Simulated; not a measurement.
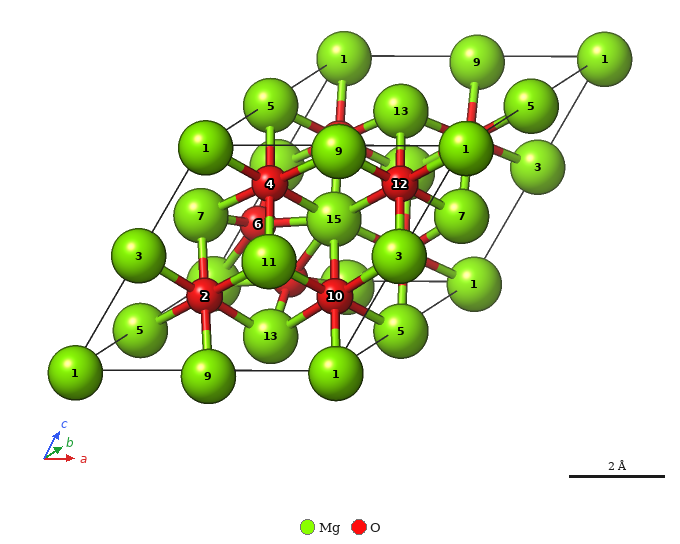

The input geometry (ball-and-stick view of the cell of the calculation, seen at an oblique angle; atoms are numbered from 1 in the order of the input). An atom can appear more than once, as a periodic image.

# Molecular dynamics, with input and output: Mg8O9 (part 1 of 2)

System: Mg8O9 (defect cell, 17 atoms in the cell).
Method: DFT PBEsol, scalar-relativistic, plane waves, PAW, PAW set soft_1, spin-polarised.

The structure derives from an entry of the Crystallography Open Database. It belongs to a series of runs on one base structure; here: dynamics from the start. Figures and captions count atoms from 1; the log counts them from 0 in places.

**What the program printed**
```
Warning: md: disabling space-group detection — thermal motion breaks the input geometry's symmetry, so no spatial operation reduces the k-mesh or symmetrises the density; time reversal is kept, so that k and −k are solved as one point where they differ and the mesh holds both, and exact exchange and, on two spinor components, a DFT+U term hold to it where the run has them: on two components no moment then forms, and a state that bears one, which a typed moment (crystal.atoms[].spin; refused beside efield: under a hybrid functional) reaches, can lie lower, under hf by electronvolts; crystal.symmetry.detect: false (a key that needs symmetry detection or time reversal refuses this as the deck is read) with time_reversal: false beside it drops time reversal too
Warning: [file] the record states the generating functional pbe (its physics header spells it `PBE`), which answers neither for hamiltonian.xc's functional nor for the pbesol family's — results may be inconsistent (PPs are generated against a specific XC)
Warning: [file] the record states the generating functional pbe (its physics header spells it `PBE`), which answers neither for hamiltonian.xc's functional nor for the pbesol family's — results may be inconsistent (PPs are generated against a specific XC)
Engine: dft, aarch64-unknown-linux-gnu
Pseudopotentials: kind: paw
Pseudopotential: Mg, paw, valence charge 10, recommended cutoff 420 eV (normal), [file]
Pseudopotential: O, paw, valence charge 6, recommended cutoff 420 eV (normal), [file]
Functional definition: PBEsol
  exchange = pbesol_x
  correlation = pbesol_c
Crystal: 17 atoms, lattice volume = 118.182 Å³
Basis set: ecut = 420 eV, 2277 PW (Γ), exchange–correlation on 80×80×80 points (8 copies of the dense FFT grid, shifted against one another)
Bands: 84, of which v1, the nominal top of the filled ones, is band 67 counted from 1 (66 counted from 0)
Symmetry: 1 space group operations
k-points: 8
Non-local potential: Mg, projectors of the file, l = 0: 3, l = 1: 2, l = 2: 1
Non-local potential: O, projectors of the file, l = 0: 2, l = 1: 2, l = 2: 1
PAW form: soft (Blöchl's): semilocal exchange-correlation on the pseudo side does not see the compensation charge
PAW frozen core: Mg, regenerated for the run's functional, and the local potential with it (the file was generated under x = pbe(κ = 0.804, μ = 0.2195149727645171), c = pbe(β = 0.06672455060314922))
PAW frozen core: O, regenerated for the run's functional, and the local potential with it (the file was generated under x = pbe(κ = 0.804, μ = 0.2195149727645171), c = pbe(β = 0.06672455060314922))
PAW one-centre angular grid: Mg, 110 points (default); XC on 64 Gauss nodes
PAW one-centre angular grid: O, 110 points (default); XC on 64 Gauss nodes
Initial density: superposition of atomic densities (chi_scale 0.1, normalization cell, long waves kept (reshape's long-wave potential 0.06 eV rms))
Initial wavefunctions: pseudopotential atomic-orbital guess
Functional: x = pbesol(κ = 0.804, μ = 0.12345679012345678), c = pbesol(β = 0.046)
SCF iter   1: F=—  HF=-20354.966554 eV  |F-HF|=—  |Δ(HF+E_count)|=         —  Δρ=5.37e-2 (↑5.37e-2 ↓5.37e-2)  dr2=9.38e0  dr2_m=0.00e0  M=0.000 μB ∫|m|=0.000 μB  β_m=0.30  ethr=3.10e-3  ⟨swp⟩=6.0  Hψ=2861  notcnv=0  defer=6
preconditioner: auto → Resta (q_TF=auto, 2.786 Å⁻¹)  ε∞=3.4  [insulator: Δε(μ)=4.081 eV  Ē_g=18.608 eV  σ=0.050 eV  W_gap=1.00  n_scr=50 (ndim 8)  ℏωp=28.6 eV  f_vac=0.000  D(μ)=0.00/eV (n_scr^D=0)  ε∞_Penn≈3.4]
spin=Collinear: Resta preconditioning applied to the charge; magnetization (m = ρ↑ − ρ↓) channel mixes plain (no charge-response kernel on spin).
SCF iter   2: F=—  HF=-20353.500157 eV  |F-HF|=—  |Δ(HF+E_count)|=    1.47e0  Δρ=3.59e-2 (↑3.59e-2 ↓3.59e-2)  dr2=4.05e0  dr2_m=0.00e0  M=0.000 μB ∫|m|=0.000 μB  β_m=0.56  ethr=3.10e-3  ⟨swp⟩=3.1  Hψ=1080  notcnv=0  defer=80
SCF iter   3: F=—  HF=-20352.780375 eV  |F-HF|=—  |Δ(HF+E_count)|=   7.20e-1  Δρ=7.40e-3 (↑7.40e-3 ↓7.40e-3)  dr2=2.04e-1  dr2_m=0.00e0  M=0.000 μB ∫|m|=0.000 μB  β_m=0.66  ethr=3.02e-3  ⟨swp⟩=3.0  Hψ=1318  notcnv=0  defer=77
SCF iter   4: F=—  HF=-20352.776829 eV  |F-HF|=—  |Δ(HF+E_count)|=   3.55e-3  Δρ=2.00e-3 (↑2.00e-3 ↓2.00e-3)  dr2=1.29e-2  dr2_m=0.00e0  M=0.000 μB ∫|m|=0.000 μB  β_m=0.73  ethr=1.53e-4  ⟨swp⟩=2.9  Hψ=1132  notcnv=0  defer=77
SCF iter   5: F=—  HF=-20352.775943 eV  |F-HF|=—  |Δ(HF+E_count)|=   8.86e-4  Δρ=5.26e-4 (↑5.26e-4 ↓5.26e-4)  dr2=9.01e-4  dr2_m=0.00e0  M=0.000 μB ∫|m|=0.000 μB  β_m=0.80  ethr=9.64e-6  ⟨swp⟩=2.0  Hψ=898  notcnv=0  defer=77
SCF iter   6: F=—  HF=-20352.775997 eV  |F-HF|=—  |Δ(HF+E_count)|=   5.34e-5  Δρ=1.93e-4 (↑1.93e-4 ↓1.93e-4)  dr2=1.23e-4  dr2_m=0.00e0  M=0.000 μB ∫|m|=0.000 μB  β_m=0.77  ethr=6.73e-7  ⟨swp⟩=2.0  Hψ=995  notcnv=0  defer=77
SCF iter   7: F=—  HF=-20352.775979 eV  |F-HF|=—  |Δ(HF+E_count)|=   1.80e-5  Δρ=5.11e-5 (↑5.11e-5 ↓5.11e-5)  dr2=8.27e-6  dr2_m=0.00e0  M=0.000 μB ∫|m|=0.000 μB  β_m=0.78  ethr=9.15e-8  ⟨swp⟩=2.0  Hψ=857  notcnv=0  defer=77
SCF iter   8: F=—  HF=-20352.776055 eV  |F-HF|=—  |Δ(HF+E_count)|=   7.62e-5  Δρ=1.34e-5 (↑1.34e-5 ↓1.34e-5)  dr2=5.37e-7  dr2_m=0.00e0  M=0.000 μB ∫|m|=0.000 μB  β_m=0.82  ethr=6.17e-9  ⟨swp⟩=2.0  Hψ=872  notcnv=0  defer=77
SCF iter   9: F=-20352.776055 eV  HF=-20352.776055 eV  |F-HF|=1.85e-8  |Δ(HF+E_count)|=   3.06e-8  Δρ=3.37e-6 (↑3.37e-6 ↓3.37e-6)  dr2=4.82e-8  dr2_m=0.00e0  M=0.000 μB ∫|m|=0.000 μB  ethr=7.46e-11  ⟨swp⟩=4.0  Hψ=2248  notcnv=0
SCF 1 converged in 9 iterations: F = -20352.776055 eV  dr2 = 4.82e-8
  greatest PAW one-centre occupation: 1.001 electrons in one spin orbital (limit 2), on the Mg atom at site 8 (counted from 0), in its partial waves of l = 1
md step     0: t =     0.00 fs  T =  1129.4 K  F+E_penalty+E_count = -20352.77605478 eV  E_kin = 2.481792 eV  (9 SCF iters)
Initial density: handed on by an earlier stage of this run
Initial wavefunctions: those handed on with the density
iter 1 solved again at ethr=1.05e-5 eV; its pass at ethr=3.10e-3 eV (dr2=1.41e-2 eV) is discarded
SCF iter   1: F=—  HF=-20352.742392 eV  |F-HF|=—  |Δ(HF+E_count)|=         —  Δρ=2.28e-3 (↑2.28e-3 ↓2.28e-3)  dr2=1.39e-2  dr2_m=0.00e0  M=0.000 μB ∫|m|=0.000 μB  β_m=0.30  ethr=1.05e-5  ⟨swp⟩=2.8  Hψ=2570  notcnv=0
preconditioner: auto → Resta (q_TF=auto, 2.786 Å⁻¹)  ε∞=3.4  [insulator: Δε(μ)=5.840 eV  Ē_g=18.619 eV  σ=0.050 eV  W_gap=1.00  n_scr=50 (ndim 8)  ℏωp=28.6 eV  f_vac=0.000  D(μ)=0.00/eV (n_scr^D=0)  ε∞_Penn≈3.4]
spin=Collinear: Resta preconditioning applied to the charge; magnetization (m = ρ↑ − ρ↓) channel mixes plain (no charge-response kernel on spin).
SCF iter   2: F=—  HF=-20352.739932 eV  |F-HF|=—  |Δ(HF+E_count)|=   2.46e-3  Δρ=1.47e-3 (↑1.47e-3 ↓1.47e-3)  dr2=5.62e-3  dr2_m=0.00e0  M=0.000 μB ∫|m|=0.000 μB  β_m=0.54  ethr=1.03e-5  ⟨swp⟩=1.1  Hψ=673  notcnv=0
SCF iter   3: F=—  HF=-20352.738389 eV  |F-HF|=—  |Δ(HF+E_count)|=   1.54e-3  Δρ=3.24e-4 (↑3.24e-4 ↓3.24e-4)  dr2=3.22e-4  dr2_m=0.00e0  M=0.000 μB ∫|m|=0.000 μB  β_m=0.61  ethr=4.19e-6  ⟨swp⟩=2.0  Hψ=943  notcnv=0
SCF iter   4: F=—  HF=-20352.738329 eV  |F-HF|=—  |Δ(HF+E_count)|=   5.97e-5  Δρ=7.33e-5 (↑7.33e-5 ↓7.33e-5)  dr2=1.42e-5  dr2_m=0.00e0  M=0.000 μB ∫|m|=0.000 μB  β_m=0.66  ethr=2.40e-7  ⟨swp⟩=2.1  Hψ=1073  notcnv=0
SCF iter   5: F=—  HF=-20352.738335 eV  |F-HF|=—  |Δ(HF+E_count)|=   5.44e-6  Δρ=2.70e-5 (↑2.70e-5 ↓2.70e-5)  dr2=1.71e-6  dr2_m=0.00e0  M=0.000 μB ∫|m|=0.000 μB  β_m=0.75  ethr=1.06e-8  ⟨swp⟩=2.0  Hψ=1093  notcnv=0
SCF iter   6: F=—  HF=-20352.738335 eV  |F-HF|=—  |Δ(HF+E_count)|=   1.49e-7  Δρ=7.10e-6 (↑7.10e-6 ↓7.10e-6)  dr2=1.56e-7  dr2_m=0.00e0  M=0.000 μB ∫|m|=0.000 μB  β_m=0.71  ethr=1.28e-9  ⟨swp⟩=2.0  Hψ=956  notcnv=0
SCF iter   7: F=-20352.738335 eV  HF=-20352.738335 eV  |F-HF|=5.86e-10  |Δ(HF+E_count)|=   1.67e-8  Δρ=2.08e-6 (↑2.08e-6 ↓2.08e-6)  dr2=1.12e-8  dr2_m=0.00e0  M=0.000 μB ∫|m|=0.000 μB  ethr=7.46e-11  ⟨swp⟩=4.0  Hψ=2030  notcnv=0
SCF 2 converged in 7 iterations: F = -20352.738335 eV  dr2 = 1.12e-8
md step     1: t =     1.00 fs  T =  1228.4 K  F+E_penalty+E_count = -20352.73833501 eV  E_kin = 2.699331 eV  (7 SCF iters)
[... from here on the SCF iterations and repeated set-up lines of each step are left out, up to the last step ...]
md step     2: t =     2.00 fs  T =  1229.7 K  F+E_penalty+E_count = -20352.62431192 eV  E_kin = 2.702195 eV  (7 SCF iters)
md step     3: t =     3.00 fs  T =   996.5 K  F+E_penalty+E_count = -20352.46097357 eV  E_kin = 2.189768 eV  (6 SCF iters)
md step     4: t =     4.00 fs  T =   963.4 K  F+E_penalty+E_count = -20352.27041710 eV  E_kin = 2.117045 eV  (6 SCF iters)
md step     5: t =     5.00 fs  T =   824.4 K  F+E_penalty+E_count = -20352.04909643 eV  E_kin = 1.811537 eV  (6 SCF iters)
md step     6: t =     6.00 fs  T =   794.5 K  F+E_penalty+E_count = -20351.81810729 eV  E_kin = 1.745749 eV  (6 SCF iters)
md step     7: t =     7.00 fs  T =   819.9 K  F+E_penalty+E_count = -20351.58671562 eV  E_kin = 1.801761 eV  (6 SCF iters)
md step     8: t =     8.00 fs  T =   720.5 K  F+E_penalty+E_count = -20351.36208054 eV  E_kin = 1.583254 eV  (6 SCF iters)
md step     9: t =     9.00 fs  T =   716.6 K  F+E_penalty+E_count = -20351.16085395 eV  E_kin = 1.574727 eV  (6 SCF iters)
md step    10: t =    10.00 fs  T =   701.1 K  F+E_penalty+E_count = -20350.98148248 eV  E_kin = 1.540552 eV  (6 SCF iters)
md step    11: t =    11.00 fs  T =   613.9 K  F+E_penalty+E_count = -20350.84110079 eV  E_kin = 1.349059 eV  (6 SCF iters)
md step    12: t =    12.00 fs  T =   717.5 K  F+E_penalty+E_count = -20350.73390258 eV  E_kin = 1.576711 eV  (6 SCF iters)
md step    13: t =    13.00 fs  T =   760.8 K  F+E_penalty+E_count = -20350.65065027 eV  E_kin = 1.671766 eV  (6 SCF iters)
md step    14: t =    14.00 fs  T =   771.0 K  F+E_penalty+E_count = -20350.59773816 eV  E_kin = 1.694251 eV  (6 SCF iters)
md step    15: t =    15.00 fs  T =   913.8 K  F+E_penalty+E_count = -20350.56746562 eV  E_kin = 2.007930 eV  (6 SCF iters)
md step    16: t =    16.00 fs  T =   894.2 K  F+E_penalty+E_count = -20350.55607656 eV  E_kin = 1.964885 eV  (6 SCF iters)
md step    17: t =    17.00 fs  T =   818.1 K  F+E_penalty+E_count = -20350.53348702 eV  E_kin = 1.797711 eV  (6 SCF iters)
md step    18: t =    18.00 fs  T =   848.7 K  F+E_penalty+E_count = -20350.51756912 eV  E_kin = 1.865011 eV  (6 SCF iters)
md step    19: t =    19.00 fs  T =  1018.1 K  F+E_penalty+E_count = -20350.54587901 eV  E_kin = 2.237205 eV  (6 SCF iters)
md step    20: t =    20.00 fs  T =  1242.5 K  F+E_penalty+E_count = -20350.61195826 eV  E_kin = 2.730392 eV  (6 SCF iters)
md step    21: t =    21.00 fs  T =  1128.3 K  F+E_penalty+E_count = -20350.65962755 eV  E_kin = 2.479250 eV  (6 SCF iters)
md step    22: t =    22.00 fs  T =  1023.8 K  F+E_penalty+E_count = -20350.67082109 eV  E_kin = 2.249617 eV  (6 SCF iters)
md step    23: t =    23.00 fs  T =  1062.3 K  F+E_penalty+E_count = -20350.67841346 eV  E_kin = 2.334243 eV  (6 SCF iters)
md step    24: t =    24.00 fs  T =  1017.5 K  F+E_penalty+E_count = -20350.70769884 eV  E_kin = 2.235824 eV  (6 SCF iters)
md step    25: t =    25.00 fs  T =   978.7 K  F+E_penalty+E_count = -20350.74260923 eV  E_kin = 2.150698 eV  (6 SCF iters)
md step    26: t =    26.00 fs  T =  1073.0 K  F+E_penalty+E_count = -20350.76449147 eV  E_kin = 2.357793 eV  (6 SCF iters)
md step    27: t =    27.00 fs  T =  1053.0 K  F+E_penalty+E_count = -20350.76361996 eV  E_kin = 2.313965 eV  (6 SCF iters)
md step    28: t =    28.00 fs  T =  1095.9 K  F+E_penalty+E_count = -20350.74403913 eV  E_kin = 2.408152 eV  (6 SCF iters)
md step    29: t =    29.00 fs  T =  1056.9 K  F+E_penalty+E_count = -20350.74629494 eV  E_kin = 2.322550 eV  (6 SCF iters)
md step    30: t =    30.00 fs  T =  1071.4 K  F+E_penalty+E_count = -20350.75089045 eV  E_kin = 2.354380 eV  (6 SCF iters)
md step    31: t =    31.00 fs  T =  1105.3 K  F+E_penalty+E_count = -20350.75103705 eV  E_kin = 2.428879 eV  (7 SCF iters)
md step    32: t =    32.00 fs  T =  1296.5 K  F+E_penalty+E_count = -20350.72503898 eV  E_kin = 2.849027 eV  (6 SCF iters)
md step    33: t =    33.00 fs  T =  1347.6 K  F+E_penalty+E_count = -20350.66592322 eV  E_kin = 2.961223 eV  (6 SCF iters)
md step    34: t =    34.00 fs  T =  1260.6 K  F+E_penalty+E_count = -20350.61255566 eV  E_kin = 2.769967 eV  (6 SCF iters)
md step    35: t =    35.00 fs  T =  1381.1 K  F+E_penalty+E_count = -20350.55699169 eV  E_kin = 3.034960 eV  (6 SCF iters)
md step    36: t =    36.00 fs  T =  1140.4 K  F+E_penalty+E_count = -20350.50804561 eV  E_kin = 2.505845 eV  (6 SCF iters)
md step    37: t =    37.00 fs  T =  1234.1 K  F+E_penalty+E_count = -20350.47878815 eV  E_kin = 2.711837 eV  (6 SCF iters)
md step    38: t =    38.00 fs  T =  1078.3 K  F+E_penalty+E_count = -20350.45396011 eV  E_kin = 2.369524 eV  (6 SCF iters)
md step    39: t =    39.00 fs  T =  1106.6 K  F+E_penalty+E_count = -20350.44397507 eV  E_kin = 2.431688 eV  (6 SCF iters)
md step    40: t =    40.00 fs  T =  1207.5 K  F+E_penalty+E_count = -20350.41911593 eV  E_kin = 2.653326 eV  (6 SCF iters)
md step    41: t =    41.00 fs  T =  1281.0 K  F+E_penalty+E_count = -20350.38851073 eV  E_kin = 2.814786 eV  (6 SCF iters)
md step    42: t =    42.00 fs  T =  1189.8 K  F+E_penalty+E_count = -20350.36012990 eV  E_kin = 2.614406 eV  (6 SCF iters)
md step    43: t =    43.00 fs  T =  1373.2 K  F+E_penalty+E_count = -20350.39727528 eV  E_kin = 3.017562 eV  (7 SCF iters)
md step    44: t =    44.00 fs  T =  1376.7 K  F+E_penalty+E_count = -20350.50726700 eV  E_kin = 3.025186 eV  (7 SCF iters)
md step    45: t =    45.00 fs  T =  1423.2 K  F+E_penalty+E_count = -20350.62672603 eV  E_kin = 3.127356 eV  (7 SCF iters)
md step    46: t =    46.00 fs  T =  1534.6 K  F+E_penalty+E_count = -20350.74900382 eV  E_kin = 3.372257 eV  (7 SCF iters)
md step    47: t =    47.00 fs  T =  1598.4 K  F+E_penalty+E_count = -20350.85188095 eV  E_kin = 3.512431 eV  (7 SCF iters)
md step    48: t =    48.00 fs  T =  1547.4 K  F+E_penalty+E_count = -20350.92895648 eV  E_kin = 3.400287 eV  (7 SCF iters)
md step    49: t =    49.00 fs  T =  1571.2 K  F+E_penalty+E_count = -20350.96360844 eV  E_kin = 3.452629 eV  (7 SCF iters)
md step    50: t =    50.00 fs  T =  1428.8 K  F+E_penalty+E_count = -20350.94896268 eV  E_kin = 3.139652 eV  (7 SCF iters)
md step    51: t =    51.00 fs  T =  1377.1 K  F+E_penalty+E_count = -20350.92807015 eV  E_kin = 3.026033 eV  (7 SCF iters)
md step    52: t =    52.00 fs  T =  1477.1 K  F+E_penalty+E_count = -20350.89933820 eV  E_kin = 3.245845 eV  (7 SCF iters)
md step    53: t =    53.00 fs  T =  1574.7 K  F+E_penalty+E_count = -20350.84985374 eV  E_kin = 3.460217 eV  (7 SCF iters)
md step    54: t =    54.00 fs  T =  1601.5 K  F+E_penalty+E_count = -20350.77189140 eV  E_kin = 3.519259 eV  (7 SCF iters)
md step    55: t =    55.00 fs  T =  1785.6 K  F+E_penalty+E_count = -20350.66297716 eV  E_kin = 3.923669 eV  (7 SCF iters)
md step    56: t =    56.00 fs  T =  1876.5 K  F+E_penalty+E_count = -20350.53617869 eV  E_kin = 4.123510 eV  (7 SCF iters)
md step    57: t =    57.00 fs  T =  1684.9 K  F+E_penalty+E_count = -20350.40750716 eV  E_kin = 3.702346 eV  (7 SCF iters)
md step    58: t =    58.00 fs  T =  1606.3 K  F+E_penalty+E_count = -20350.28263810 eV  E_kin = 3.529730 eV  (7 SCF iters)
md step    59: t =    59.00 fs  T =  1532.7 K  F+E_penalty+E_count = -20350.15175825 eV  E_kin = 3.367894 eV  (7 SCF iters)
md step    60: t =    60.00 fs  T =  1268.6 K  F+E_penalty+E_count = -20350.04275679 eV  E_kin = 2.787718 eV  (6 SCF iters)
md step    61: t =    61.00 fs  T =  1022.1 K  F+E_penalty+E_count = -20349.94438220 eV  E_kin = 2.246041 eV  (6 SCF iters)
md step    62: t =    62.00 fs  T =   881.0 K  F+E_penalty+E_count = -20349.87089022 eV  E_kin = 1.935954 eV  (6 SCF iters)
md step    63: t =    63.00 fs  T =   899.8 K  F+E_penalty+E_count = -20349.87115458 eV  E_kin = 1.977211 eV  (6 SCF iters)
md step    64: t =    64.00 fs  T =   851.7 K  F+E_penalty+E_count = -20349.91311078 eV  E_kin = 1.871622 eV  (6 SCF iters)
md step    65: t =    65.00 fs  T =   826.9 K  F+E_penalty+E_count = -20349.97445912 eV  E_kin = 1.817133 eV  (6 SCF iters)
md step    66: t =    66.00 fs  T =   973.9 K  F+E_penalty+E_count = -20350.06998738 eV  E_kin = 2.140152 eV  (6 SCF iters)
md step    67: t =    67.00 fs  T =  1003.5 K  F+E_penalty+E_count = -20350.18682658 eV  E_kin = 2.205210 eV  (6 SCF iters)
md step    68: t =    68.00 fs  T =  1010.4 K  F+E_penalty+E_count = -20350.28501522 eV  E_kin = 2.220226 eV  (6 SCF iters)
md step    69: t =    69.00 fs  T =  1076.1 K  F+E_penalty+E_count = -20350.34837199 eV  E_kin = 2.364586 eV  (6 SCF iters)
md step    70: t =    70.00 fs  T =  1046.6 K  F+E_penalty+E_count = -20350.39478525 eV  E_kin = 2.299892 eV  (6 SCF iters)
md step    71: t =    71.00 fs  T =   924.7 K  F+E_penalty+E_count = -20350.43187281 eV  E_kin = 2.031929 eV  (6 SCF iters)
md step    72: t =    72.00 fs  T =   969.5 K  F+E_penalty+E_count = -20350.45147717 eV  E_kin = 2.130392 eV  (6 SCF iters)
md step    73: t =    73.00 fs  T =   890.4 K  F+E_penalty+E_count = -20350.44642342 eV  E_kin = 1.956490 eV  (6 SCF iters)
md step    74: t =    74.00 fs  T =   964.2 K  F+E_penalty+E_count = -20350.45637946 eV  E_kin = 2.118745 eV  (7 SCF iters)
md step    75: t =    75.00 fs  T =  1095.2 K  F+E_penalty+E_count = -20350.47843140 eV  E_kin = 2.406594 eV  (7 SCF iters)
md step    76: t =    76.00 fs  T =  1087.2 K  F+E_penalty+E_count = -20350.49820447 eV  E_kin = 2.389055 eV  (6 SCF iters)
md step    77: t =    77.00 fs  T =  1193.4 K  F+E_penalty+E_count = -20350.51121395 eV  E_kin = 2.622309 eV  (6 SCF iters)
```

The PBEsol dynamics run behind this (17 atoms in its input) took 16 min on one thread of Arm Neoverse V2, with a peak memory of 0.41 GiB. Command: `dft run input.yaml --threads 1 --pin off --max-ram 3072MiB --backend cpu --events-out ev --progress --plain --runs-dir out`. The host was shared with other jobs. The program was a development build.
